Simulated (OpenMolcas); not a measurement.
# Run report: Br³⁺, multiconfigurational calculation

Br³⁺. Computed at this level: state-averaged XMS-RASPT2, IPEA shift 0.2, closed shells 3d correlated, active space 4 electrons in the shells 4s 4p 4d; RAS3 4d with at most 2 electrons, basis ANO-R3, X2C scalar Hamiltonian, spin-orbit coupling by RASSI with atomic mean-field integrals (OpenMolcas).

**Input**
```
&GATEWAY
Coord
1

Br 0.0 0.0 0.0
Basis=ANO-R3
Group=XYZ
NoMove
AngMom=0.0 0.0 0.0
AMFI
&SEWARD
&RASSCF
FileOrb=start.orb
Symmetry=1
Spin=3
nActEl=4 0 0
Inactive=8 6
Ras2=1 3
CIRoot=6 6 1
SDav=6
CIMx=300
Iter=120 100
PrWF=0.3
OrbListing=Nothing
MaxOrb=0
Atom
>>> COPY $Project.JobIph JOBPRE
&RASSCF
FileOrb=start.orb
Symmetry=1
Spin=3
nActEl=4 0 2
Inactive=8 6
Ras2=1 3
Ras3=5 0
CIRoot=3 3 1
SDav=211
CIMx=300
Iter=120 100
PrWF=0.3
OrbListing=Nothing
MaxOrb=0
Thrs=2.0e-7 1.0e-1 5.0e-4
Atom
>>> COPY $Project.JobIph JOB001
&RASSCF
FileOrb=start.orb
Symmetry=1
Spin=1
nActEl=4 0 2
Inactive=8 6
Ras2=1 3
Ras3=5 0
CIRoot=24 24 1
SDav=192
CIMx=300
Iter=120 100
PrWF=0.3
OrbListing=Nothing
MaxOrb=0
Thrs=2.0e-7 1.0e-1 5.0e-4
Atom
CIOnly
>>> COPY $Project.JobIph JOB002
&RASSCF
FileOrb=start.orb
Symmetry=2
Spin=5
nActEl=4 0 2
Inactive=8 6
Ras2=1 3
Ras3=5 0
CIRoot=1 1 1
SDav=36
CIMx=300
Iter=120 100
PrWF=0.3
OrbListing=Nothing
MaxOrb=0
Thrs=2.0e-7 1.0e-1 5.0e-4
Atom
>>> COPY $Project.JobIph JOB003
&RASSCF
FileOrb=start.orb
Symmetry=2
Spin=3
nActEl=4 0 2
Inactive=8 6
Ras2=1 3
Ras3=5 0
CIRoot=21 21 1
SDav=174
CIMx=300
Iter=120 100
PrWF=0.3
OrbListing=Nothing
MaxOrb=0
Thrs=2.0e-7 1.0e-1 5.0e-4
Atom
CIOnly
>>> COPY $Project.JobIph JOB004
&RASSCF
FileOrb=start.orb
Symmetry=2
Spin=1
nActEl=4 0 2
Inactive=8 6
Ras2=1 3
Ras3=5 0
CIRoot=20 20 1
SDav=138
CIMx=300
Iter=120 100
PrWF=0.3
OrbListing=Nothing
MaxOrb=0
Thrs=2.0e-7 1.0e-1 5.0e-4
Atom
CIOnly
>>> COPY $Project.JobIph JOB005
&RASSI
NrOfJobIphs=5 3 6 1 9 8
1 2 3
1 2 3 4 5 6
1
1 2 3 4 5 6 7 8 9
1 2 3 4 5 6 7 8
IphNames
JOB001
JOB002
JOB003
JOB004
JOB005
EJob
SpinOrbit
DIPRint=1.0
SOCoupling=1000.0
Subsets=2
MEES
Property=10
'ANGMOM' 1 'ANGMOM' 2 'ANGMOM' 3 'MLTPL  1' 1 'MLTPL  1' 2 'MLTPL  1' 3
'AMFI' 1 'AMFI' 2 'AMFI' 3 'MLTPL  2' 6
SOProperty=3
'ANGMOM' 1 'ANGMOM' 2 'ANGMOM' 3
>>> COPY JOB001 $Project.JobIph
&CASPT2
XMultistate=3 1 2 3
Frozen=3 6
IPEA=0.2
MaxIter=60
WThr=0.0 0.3 0.05
PrWF=0.5
NoMix
>>> COPY JOB002 $Project.JobIph
&CASPT2
XMultistate=6 1 2 3 4 5 6
Frozen=3 6
IPEA=0.2
MaxIter=60
WThr=0.0 0.3 0.05
PrWF=0.5
NoMix
>>> COPY JOB003 $Project.JobIph
&CASPT2
Multistate=1 1
Frozen=3 6
IPEA=0.2
MaxIter=60
WThr=0.0 0.3 0.05
PrWF=0.5
NoMix
>>> COPY JOB004 $Project.JobIph
&CASPT2
XMultistate=9 1 2 3 4 5 6 7 8 9
Frozen=3 6
IPEA=0.2
MaxIter=60
WThr=0.0 0.3 0.05
PrWF=0.5
NoMix
>>> COPY JOB005 $Project.JobIph
&CASPT2
XMultistate=8 1 2 3 4 5 6 7 8
Frozen=3 6
IPEA=0.2
MaxIter=60
WThr=0.0 0.3 0.05
PrWF=0.5
NoMix
```

The file start.orb holds starting orbitals from an earlier step. A driver script formed the levels outside the program, from RASSI's spin-orbit matrix and the CASPT2 energies (for multi-state variants, the effective Hamiltonian), averaged over the components of each term or state. The log and the time are those of the CASPT2 step.

Launched with:
```bash
OMP_NUM_THREADS=1 MOLCAS_MEM=2252 MOLCAS_PROJECT=a pymolcas a.inp > a.log  # once for each step of the input, in one work folder
```

**Output (extracts)**
```
--- CASPT2 ---
Orbital specifications:
      -----------------------

      Symmetry species                           1   2
                                                ag  au
      Frozen orbitals                            3   6
      Inactive orbitals                          5   0
      Active orbitals                            6   3
      Secondary orbitals                        36  37
      Deleted orbitals                           0   0
      Number of basis functions                 50  46
Type of calculation                        XMS-CASPT2
      Fock operator                              state-average
      IPEA shift                                 0.20
      Real shift                                 0.00
      Imaginary shift                            0.00
      The input orbitals will be transformed to quasi-canonical
      The input states will be rotated to diagonalize the Fock operator
Reference energy:       -2602.1478810448
      E2 (Non-variational):      -0.5063965428
      E2 (Variational):          -0.5063965565
      Total energy:           -2602.6542776013
      Residual norm:              0.0000004404
      Reference weight:           0.97127
      Contributions to the CASPT2 correlation energy
      Active & Virtual Only:         -0.0186078044
      One Inactive Excited:          -0.0860918750
      Two Inactive Excited:          -0.4016968635
Reference energy:       -2602.1478810448
      E2 (Non-variational):      -0.5064148420
      E2 (Variational):          -0.5064148558
      Total energy:           -2602.6542959006
      Residual norm:              0.0000004434
      Reference weight:           0.97127
      Contributions to the CASPT2 correlation energy
      Active & Virtual Only:         -0.0186159381
      One Inactive Excited:          -0.0861014051
      Two Inactive Excited:          -0.4016974987
::    XMS-CASPT2 Root  1     Total energy:  -2602.65433847
::    XMS-CASPT2 Root  2     Total energy:  -2602.65429400
::    XMS-CASPT2 Root  3     Total energy:  -2602.65426668
--- CASPT2 ---
Orbital specifications:
      -----------------------

      Symmetry species                           1   2
                                                ag  au
      Frozen orbitals                            3   6
      Inactive orbitals                          5   0
      Active orbitals                            6   3
      Secondary orbitals                        36  37
      Deleted orbitals                           0   0
      Number of basis functions                 50  46
Type of calculation                        XMS-CASPT2
      Fock operator                              state-average
      IPEA shift                                 0.20
      Real shift                                 0.00
      Imaginary shift                            0.00
      The input orbitals will be transformed to quasi-canonical
      The input states will be rotated to diagonalize the Fock operator
Reference energy:       -2602.0847984299
      E2 (Non-variational):      -0.5192963895
      E2 (Variational):          -0.5192964119
      Total energy:           -2602.6040948418
      Residual norm:              0.0000008663
      Reference weight:           0.96519
      Contributions to the CASPT2 correlation energy
      Active & Virtual Only:         -0.0308963811
      One Inactive Excited:          -0.0867016186
      Two Inactive Excited:          -0.4016983899
Reference energy:       -2602.0847984299
      E2 (Non-variational):      -0.5192057036
      E2 (Variational):          -0.5192057261
      Total energy:           -2602.6040041560
      Residual norm:              0.0000008733
      Reference weight:           0.96520
      Contributions to the CASPT2 correlation energy
      Active & Virtual Only:         -0.0308991710
      One Inactive Excited:          -0.0866123406
      Two Inactive Excited:          -0.4016941919
::    XMS-CASPT2 Root  1     Total energy:  -2602.60435694
::    XMS-CASPT2 Root  2     Total energy:  -2602.60426089
::    XMS-CASPT2 Root  3     Total energy:  -2602.60408458
::    XMS-CASPT2 Root  4     Total energy:  -2602.60386150
::    XMS-CASPT2 Root  5     Total energy:  -2602.60363847
::    XMS-CASPT2 Root  6     Total energy:  -2602.52280342
--- CASPT2 ---
Orbital specifications:
      -----------------------

      Symmetry species                           1   2
                                                ag  au
      Frozen orbitals                            3   6
      Inactive orbitals                          5   0
      Active orbitals                            6   3
      Secondary orbitals                        36  37
      Deleted orbitals                           0   0
      Number of basis functions                 50  46
Type of calculation                        SS-CASPT2
      Fock operator                              state-specific
      IPEA shift                                 0.20
      Real shift                                 0.00
      Imaginary shift                            0.00
      The input orbitals will be transformed to quasi-canonical
Reference energy:       -2601.8161033780
      E2 (Non-variational):      -0.4841617019
      E2 (Variational):          -0.4841617100
      Total energy:           -2602.3002650881
      Residual norm:              0.0000003218
      Reference weight:           0.97441
      Contributions to the CASPT2 correlation energy
      Active & Virtual Only:         -0.0082055433
      One Inactive Excited:          -0.0750181343
      Two Inactive Excited:          -0.4009380243
::    CASPT2 Root  1     Total energy:  -2602.30026509
--- CASPT2 ---
Orbital specifications:
      -----------------------

      Symmetry species                           1   2
                                                ag  au
      Frozen orbitals                            3   6
      Inactive orbitals                          5   0
      Active orbitals                            6   3
      Secondary orbitals                        36  37
      Deleted orbitals                           0   0
      Number of basis functions                 50  46
Type of calculation                        XMS-CASPT2
      Fock operator                              state-average
      IPEA shift                                 0.20
      Real shift                                 0.00
      Imaginary shift                            0.00
      The input orbitals will be transformed to quasi-canonical
      The input states will be rotated to diagonalize the Fock operator
Reference energy:       -2601.6593434876
      E2 (Non-variational):      -0.5069569657
      E2 (Variational):          -0.5069569808
      Total energy:           -2602.1663004684
      Residual norm:              0.0000003394
      Reference weight:           0.96491
      Contributions to the CASPT2 correlation energy
      Active & Virtual Only:         -0.0269357206
      One Inactive Excited:          -0.0796304045
      Two Inactive Excited:          -0.4003908406
Reference energy:       -2601.6593434876
      E2 (Non-variational):      -0.5069563704
      E2 (Variational):          -0.5069563857
      Total energy:           -2602.1662998733
      Residual norm:              0.0000003419
      Reference weight:           0.96491
      Contributions to the CASPT2 correlation energy
      Active & Virtual Only:         -0.0269361184
      One Inactive Excited:          -0.0796294701
      Two Inactive Excited:          -0.4003907819
::    XMS-CASPT2 Root  1     Total energy:  -2602.16638004
::    XMS-CASPT2 Root  2     Total energy:  -2602.16635584
::    XMS-CASPT2 Root  3     Total energy:  -2602.16631196
::    XMS-CASPT2 Root  4     Total energy:  -2602.16625150
::    XMS-CASPT2 Root  5     Total energy:  -2602.16620116
::    XMS-CASPT2 Root  6     Total energy:  -2602.09444291
::    XMS-CASPT2 Root  7     Total energy:  -2602.09444212
::    XMS-CASPT2 Root  8     Total energy:  -2602.09443229
::    XMS-CASPT2 Root  9     Total energy:  -2601.93384437
--- CASPT2 ---
Orbital specifications:
      -----------------------

      Symmetry species                           1   2
                                                ag  au
      Frozen orbitals                            3   6
      Inactive orbitals                          5   0
      Active orbitals                            6   3
      Secondary orbitals                        36  37
      Deleted orbitals                           0   0
      Number of basis functions                 50  46
Type of calculation                        XMS-CASPT2
      Fock operator                              state-average
      IPEA shift                                 0.20
      Real shift                                 0.00
      Imaginary shift                            0.00
      The input orbitals will be transformed to quasi-canonical
      The input states will be rotated to diagonalize the Fock operator
Reference energy:       -2601.4958192961
      E2 (Non-variational):      -0.5453691410
      E2 (Variational):          -0.5453691513
      Total energy:           -2602.0411884475
      Residual norm:              0.0000002295
      Reference weight:           0.94387
      Contributions to the CASPT2 correlation energy
      Active & Virtual Only:         -0.0569495463
      One Inactive Excited:          -0.0894080151
      Two Inactive Excited:          -0.3990115796
Reference energy:       -2601.4958192961
      E2 (Non-variational):      -0.5454038869
      E2 (Variational):          -0.5454038980
      Total energy:           -2602.0412231942
      Residual norm:              0.0000002374
      Reference weight:           0.94385
      Contributions to the CASPT2 correlation energy
      Active & Virtual Only:         -0.0569898202
      One Inactive Excited:          -0.0894027713
      Two Inactive Excited:          -0.3990112954
::    XMS-CASPT2 Root  1     Total energy:  -2602.04140357
::    XMS-CASPT2 Root  2     Total energy:  -2602.04134217
::    XMS-CASPT2 Root  3     Total energy:  -2602.04121537
::    XMS-CASPT2 Root  4     Total energy:  -2602.04113040
::    XMS-CASPT2 Root  5     Total energy:  -2602.04100112
::    XMS-CASPT2 Root  6     Total energy:  -2601.91119098
::    XMS-CASPT2 Root  7     Total energy:  -2601.91112859
::    XMS-CASPT2 Root  8     Total energy:  -2601.91111823
```

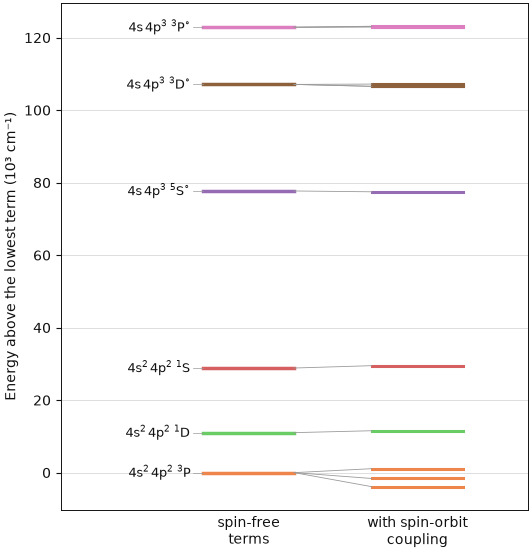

Fig. 1: Terms of Br³⁺ without and with spin-orbit coupling; the J values are left off. 4s² 4p² ³P (at 0) splits over 4,980 cm⁻¹ into J = 0, 1, 2 from the bottom up (normal); 4s² 4p² ¹D (at 11,000 cm⁻¹) gives the one level J = 2; 4s² 4p² ¹S (at 28,900 cm⁻¹) gives the one level J = 0; 4s 4p³ ⁵S° (at 77,700 cm⁻¹) gives the one level J = 2; 4s 4p³ ³D° (at 107,000 cm⁻¹) splits over 642 cm⁻¹ into J = 1, 2, 3 from the bottom up (normal); 4s 4p³ ³P° (at 123,000 cm⁻¹) splits over 238 cm⁻¹ into J = 0, 1, 2 from the bottom up (normal). The ground level lies 3,890 cm⁻¹ below the lowest term.

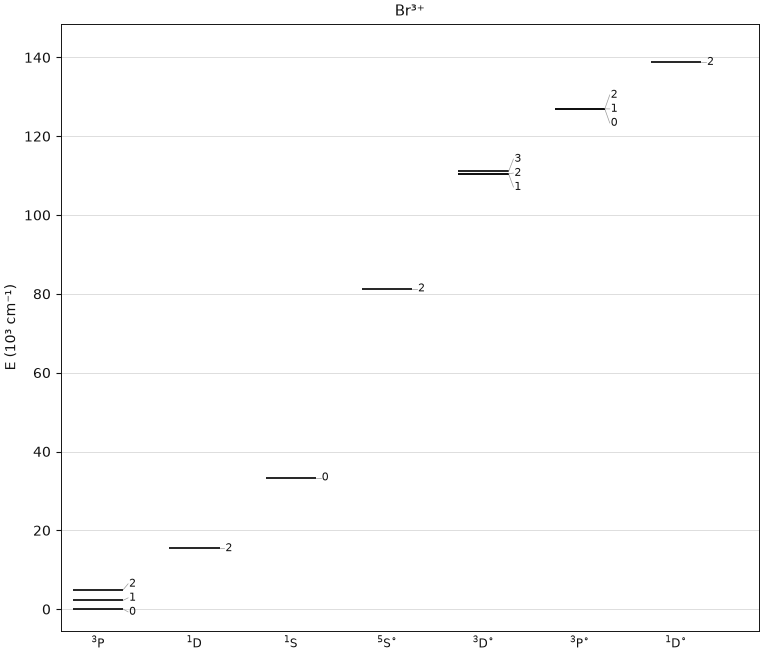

Fig. 2: Level diagram of Br³⁺. The lowest level is 4s² 4p² ³P₀. The first excited level, 4s² 4p² ³P₁, lies at 2,270 cm⁻¹. The ground term spreads over 4,980 cm⁻¹ in the order J = 0, 1, 2, a normal multiplet. Among those computed, the lowest level of opposite parity, 4s 4p³ ⁵S°₂, is at 81,400 cm⁻¹. The leading LS term holds 98 % of a level on average. Spin-orbit coupling puts the ground level 3,890 cm⁻¹ below the lowest spin-free term.

| Configuration | Level | E (cm⁻¹) |
| --- | --- | --- |
| 4s² 4p² | ³P₀ | 0 |
| 4s² 4p² | ³P₁ | 2,268 |
| 4s² 4p² | ³P₂ | 4,979 |
| 4s² 4p² | ¹D₂ | 15,440 |
| 4s² 4p² | ¹S₀ | 33,390 |
| 4s 4p³ | ⁵S°₂ | 81,360 |
| 4s 4p³ | ³D°₁ | 110,400 |
| 4s 4p³ | ³D°₂ | 110,500 |
| 4s 4p³ | ³D°₃ | 111,100 |
| 4s 4p³ | ³P°₀ | 126,800 |
| 4s 4p³ | ³P°₁ | 126,900 |
| 4s 4p³ | ³P°₂ | 127,000 |
| 4s 4p³ | ¹D°₂ | 138,800 |

**Summary**

- outcome: converged
- lowest level: 4s² 4p² ³P₀
- first excited level: 4s² 4p² ³P₁, 2,268 cm⁻¹
- energy of the lowest spin-free term: −2602.65430 hartree
- energy of the lowest spin-orbit level: −2602.67201 hartree
- CASPT2 correlation energy: −0.5064 hartree
- largest spread among components of a term: 157.0 cm⁻¹
- lowest reference weight: 0.944
- hardware: 1 thread of Intel Xeon @ 2.90GHz (Ice Lake), 128 GiB of memory available, shared host
- wall time: 28 s

**Notes**

The components of ¹D, which symmetry makes degenerate, are split by 157 cm⁻¹ in CASPT2, and those of 1 more by over 50 cm⁻¹. This is an artefact; the levels of such states rest on averages and are uncertain by about as much. To bear in mind: extra active shells serve correlation only, their own levels not computed; only configurations of the active space are included.
